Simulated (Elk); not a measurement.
# Dielectric function of LiF

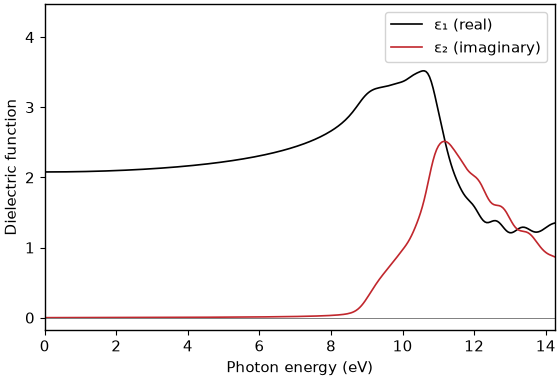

Griceite (LiF) in the cubic space group Fm3̄m, a = 4.028 Å. The response was computed with PBEsol in Elk, for independent particles, on a mesh of 20 × 20 × 20 k-points, with Lorentzian lines of 0.20 eV full width, widened afterwards by a Gaussian of 0.41 eV to dampen the ripples of the k-mesh.

With the ions held still, the dielectric constant at zero frequency is 2.08; its root, 1.44, is the refractive index between the lattice vibrations and the gap. ε₂ is largest at 11.2 eV, where it reaches 2.51. ε₁ stays positive throughout the range shown.

Weak waves in the curves can still stem from the k-mesh. The attraction between electron and hole is left out; it would move strength to lower energies. Local fields are left out too. Since PBEsol tends to underestimate gaps, a measured spectrum probably starts at higher energy, and what the run absorbs below the true gap is an error of the functional.

Wall times in the study that this comes from, which may hold more runs than are used here (Elk, PBEsol, LAPW, LiF, 2 atoms, k-mesh 20×20×20), all on 4 threads of Intel Xeon Platinum 8488C (Sapphire Rapids), shared host:

| run | wall time |
| --- | --- |
| SCF | 16 s |
| independent-particle spectrum | 15 s |

Each time is that of one step. Some steps read the files of earlier runs, which need not all be listed here.
